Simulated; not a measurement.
Ba: single-point calculation

The run: single-point calculation of Ba (Im-3m, 8 atoms in the cell). Method and program: DFT PBE, scalar-relativistic, plane waves, PAW, no spin polarisation.

The structure derives from an entry of the Crystallography Open Database. It belongs to a series of runs on one base structure; here: the host in the larger cell, on the changed cell's mesh. Figures and captions count atoms from 1; the log counts them from 0 in places.

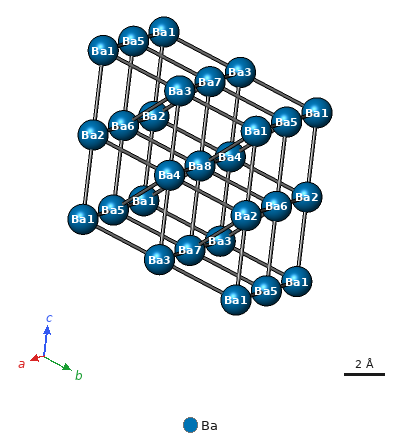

*The input geometry (ball-and-stick view of the cell of the calculation, seen slightly off an axis; atoms are numbered from 1 in the order of the input).*

Near neighbours in the crystal (not all of them lie inside the picture): Ba has 8 Ba at 4.34 Å.

## Input
```yaml
crystal:
  lattice:
    - [-5.013, 5.013, 5.013]
    - [5.013, -5.013, 5.013]
    - [5.013, 5.013, -5.013]
  atoms:
    - { symbol: Ba, position: [0.0, 0.0, 0.0] }
    - { symbol: Ba, position: [0.0, 0.0, 0.5] }
    - { symbol: Ba, position: [0.0, 0.5, 0.0] }
    - { symbol: Ba, position: [0.0, 0.5, 0.5] }
    - { symbol: Ba, position: [0.5, 0.0, 0.0] }
    - { symbol: Ba, position: [0.5, 0.0, 0.5] }
    - { symbol: Ba, position: [0.5, 0.5, 0.0] }
    - { symbol: Ba, position: [0.5, 0.5, 0.5] }
basis:
  ecutwfc: 420
kpoints:
  mp_grid: { grid: [4, 4, 4] }
hamiltonian:
  xc: pbe
scf:
  occupations: { method: gaussian, width: 0.1 }
output:
  forces: true
  stress: true
  eigenvalues: true
```

Machine: 2 threads of Arm Neoverse V2, 24 GiB of memory available, shared host.

Launched with:
```bash
dft run input.yaml --threads 2 --pin off --max-ram 5120MiB --backend cpu --events-out ev --progress --plain --runs-dir out
```

## What the program printed
```
Engine: dft, aarch64-unknown-linux-gnu
Pseudopotentials: kind: paw
Pseudopotential: Ba, paw, valence charge 10, recommended cutoff 420 eV (normal), Ba.paw
Functional definition: PBE
  parameter kappa = 0.804
  parameter beta = 0.06672455060314922
  exchange = pbe_x(kappa = kappa, mu = beta*pi^2/3)
  correlation = pbe_c(beta = beta)
Crystal: 8 atoms, lattice volume = 503.910 Å³
Basis set: ecut = 420 eV, 9909 PW (Γ), exchange–correlation on 120×120×120 points (8 copies of the dense FFT grid, shifted against one another)
Bands: 48, of which v1, the nominal top of the filled ones, is band 40 counted from 1 (39 counted from 0)
Symmetry: 384 space group operations
Space group: Im-3m (ITA 229), of the structure as read, at distance tolerance 8.0e-5 Å
k-points: 8 of 64
Non-local potential: Ba, projectors of the file, l = 0: 3, l = 1: 2, l = 2: 2, l = 3: 2
PAW form: soft (Blöchl's): semilocal exchange-correlation on the pseudo side does not see the compensation charge
PAW one-centre angular grid: Ba, 194 points (default); XC on 64 Gauss nodes
Initial density: superposition of atomic densities (neutral atoms: chi_scale 0, normalization atom), corrected by the library's trained network
Initial wavefunctions: pseudopotential atomic-orbital guess
Functional: x = pbe(κ = 0.804, μ = 0.2195149727645171), c = pbe(β = 0.06672455060314922)
SCF iter   1: F=—  HF=-47596.375755 eV  |F-HF|=—  |Δ(HF+E_count)|=         —  Δρ=9.90e-4  dr2=7.71e-3  ethr=1.77e-3  ⟨swp⟩=15.9  Hψ=2284  notcnv=0
preconditioner: auto → Resta (q_TF=auto, 2.008 Å⁻¹)  ε∞=26.0  [insulator: Δε(μ)=0.213 eV  Ē_g=1.324 eV  σ=0.100 eV  W_gap=0.78  n_scr=78 (ndim 8)  ℏωp=6.6 eV  f_vac=0.000  D(μ)=7.01/eV (n_scr^D=42)  ε∞_Penn≈26.0]
SCF iter   2: F=—  HF=-47596.377629 eV  |F-HF|=—  |Δ(HF+E_count)|=   1.87e-3  Δρ=6.61e-4  dr2=3.61e-3  ethr=9.64e-6  ⟨swp⟩=3.1  Hψ=736  notcnv=0
SCF iter   3: F=—  HF=-47596.377625 eV  |F-HF|=—  |Δ(HF+E_count)|=   3.91e-6  Δρ=8.38e-5  dr2=3.93e-5  ethr=4.52e-6  ⟨swp⟩=2.4  Hψ=642  notcnv=0
SCF iter   4: F=—  HF=-47596.377851 eV  |F-HF|=—  |Δ(HF+E_count)|=   2.26e-4  Δρ=1.80e-5  dr2=1.07e-6  ethr=4.91e-8  ⟨swp⟩=2.6  Hψ=657  notcnv=0
iter 5 did not close the SCF: its close was put off for the readings that it lacked (scf_convergence_deferred on its scf_iter line)
SCF iter   5: F=-47596.377853 eV  HF=-47596.377853 eV  |F-HF|=7.20e-8  |Δ(HF+E_count)|=   2.40e-6  Δρ=3.63e-6  dr2=5.30e-8  ethr=1.33e-9  ⟨swp⟩=2.9  Hψ=713  notcnv=0
SCF iter   6: F=-47596.377853 eV  HF=-47596.377853 eV  |F-HF|=4.52e-9  |Δ(HF+E_count)|=   8.34e-8  Δρ=1.01e-6  dr2=4.42e-9  ethr=6.62e-11  ⟨swp⟩=12.6  Hψ=2355  notcnv=0
SCF 1 converged in 6 iterations: F = -47596.377853 eV  dr2 = 4.42e-9
  greatest PAW one-centre occupation: 0.959 electrons in one spin orbital (limit 2), on the Ba atom at site 7 (counted from 0), in its partial waves of l = 0
SCF converged after 6 iterations
Free energy (F): -47596.377853 eV
Harris-Foulkes:  -47596.377853 eV  (|F-HF|=4.52e-9)
Internal energy: -47596.342602 eV  (E = F + TS)
E sigma→0 (E₀):  -47596.360228 eV
Entropy (-TS):   -0.035252 eV (-4.406 meV/atom)
Fermi energy:    5.807081 eV
--- Per-component energies (eV) ---
  E_band       = -679.155946
  E_kinetic    = 1330.953568
  E_local      = -3015.856442  (includes V_loc(G=0)·N_el)
  E_nonlocal   = 456.780211
  E_hartree    = 951.803442
  E_xc         = -1331.988714
  E_vxc        = -1068.502734  (∫ρ·V_xc dr)
  E_paw        = -41806.612632  (= ΣΔE_a)
  E_vpaw       = -286.137156  (= ΣTr[D̂ρ^β])
  E_aug_tail   = -0.000014  (compensation charges beyond the density's cutoff)
  E_ewald      = -4181.422022
  E_smearing   = -0.035252  (= −TS)
  E_closure    = 0.000000  (closes the sum)
  Σ components = -47596.377853   (vs F -47596.377853, Δ=0.00e0)
--- Forces (eV/Å), atoms counted from 1 ---
  atom   1  Ba     0.00000000    -0.00000000     0.00000000
  atom   2  Ba     0.00000000    -0.00000000     0.00000000
  atom   3  Ba     0.00000000    -0.00000000    -0.00000000
  atom   4  Ba     0.00000000     0.00000000    -0.00000000
  atom   5  Ba     0.00000000    -0.00000000     0.00000000
  atom   6  Ba     0.00000000    -0.00000000     0.00000000
  atom   7  Ba     0.00000000    -0.00000000     0.00000000
  atom   8  Ba     0.00000000    -0.00000000    -0.00000000
  max |Σ_I F_I| component: 4.89e-29 eV/Å
--- Stress (GPa, compression-positive) ---
       -0.014255       0.000000       0.000000
       -0.000000      -0.014255      -0.000000
       -0.000000       0.000000      -0.014255
  P = ⅓ Tr σ = -0.0143 GPa (-0.143 kbar)
--- Band table (eV; the first three rows and the last of 8) ---
  k-point 0: bands = ["-23.0319", "-22.9885", "-22.9885", "-22.9885", "-22.9885", "-22.9885", "-22.9885", "-22.9563", "-8.4435", "-8.4435", "-8.4435", "-8.4435", "-8.4435", "-8.4435", "-8.3026", "-8.3026", "-8.3026", "-8.1312", "-8.1312", "-8.1312", "-8.1312", "-8.1312", "-8.1312", "-7.9864", "-7.9864", "-7.9864", "-7.9864", "-7.9864", "-7.9864", "-7.9832", "-7.9832", "-7.9832", "3.0950", "4.9519", "4.9519", "4.9519", "4.9519", "4.9519", "4.9519", "5.2968", "5.2968", "6.5347", "6.5348", "6.5348", "6.5348", "6.5348", "6.5348", "7.0697"]
  k-point 1: bands = ["-23.0256", "-22.9949", "-22.9885", "-22.9885", "-22.9885", "-22.9885", "-22.9838", "-22.9611", "-8.4234", "-8.4080", "-8.4080", "-8.4080", "-8.4080", "-8.3802", "-8.3237", "-8.2782", "-8.2584", "-8.1570", "-8.1469", "-8.1469", "-8.1469", "-8.1469", "-8.1100", "-8.0551", "-8.0350", "-8.0104", "-8.0104", "-8.0104", "-8.0104", "-8.0054", "-7.9859", "-7.9836", "3.3815", "4.7790", "5.1330", "5.1330", "5.1330", "5.1330", "5.2051", "5.4506", "5.4860", "6.5426", "6.5426", "6.5426", "6.5426", "6.6577", "6.6849", "6.8077"]
  k-point 2: bands = ["-23.0103", "-23.0103", "-22.9885", "-22.9885", "-22.9885", "-22.9885", "-22.9725", "-22.9725", "-8.3740", "-8.3740", "-8.3604", "-8.3604", "-8.3604", "-8.3604", "-8.2220", "-8.2220", "-8.2183", "-8.2183", "-8.1772", "-8.1772", "-8.1772", "-8.1772", "-8.1489", "-8.1489", "-8.0582", "-8.0582", "-8.0319", "-8.0319", "-8.0319", "-8.0319", "-7.9847", "-7.9847", "4.1041", "4.1041", "5.4040", "5.4040", "5.4040", "5.4040", "5.6063", "5.6063", "6.0059", "6.0059", "6.3145", "6.3145", "6.3145", "6.3145", "6.6993", "6.6993"]
  k-point 7: bands = ["-22.9914", "-22.9914", "-22.9914", "-22.9914", "-22.9914", "-22.9914", "-22.9856", "-22.9856", "-8.2310", "-8.2310", "-8.2310", "-8.2310", "-8.2310", "-8.2310", "-8.2145", "-8.2145", "-8.2145", "-8.2145", "-8.2145", "-8.2145", "-8.1395", "-8.1395", "-8.1395", "-8.1395", "-8.1395", "-8.1395", "-8.1395", "-8.1395", "-8.1395", "-8.1395", "-8.1395", "-8.1395", "4.9417", "4.9417", "4.9417", "4.9417", "4.9417", "4.9417", "6.3618", "6.3618", "6.3618", "6.3618", "6.3618", "6.3618", "6.5455", "6.5455", "6.5455", "6.5455"]
```

## Key numbers

- outcome: converged
- space group (tolerance 0.01 Å): Im-3m (229)
- electrons treated: 80
- free energy: −47596.3779 eV
- Fermi energy: 5.807 eV
- gap on the k-point mesh: none (metallic)
- pressure: −0.01 GPa
- largest force (length of the vector): under 0.001 eV/Å
- wall time: 6.4 s (CPU time 12 s)
- peak memory: 0.79 GiB
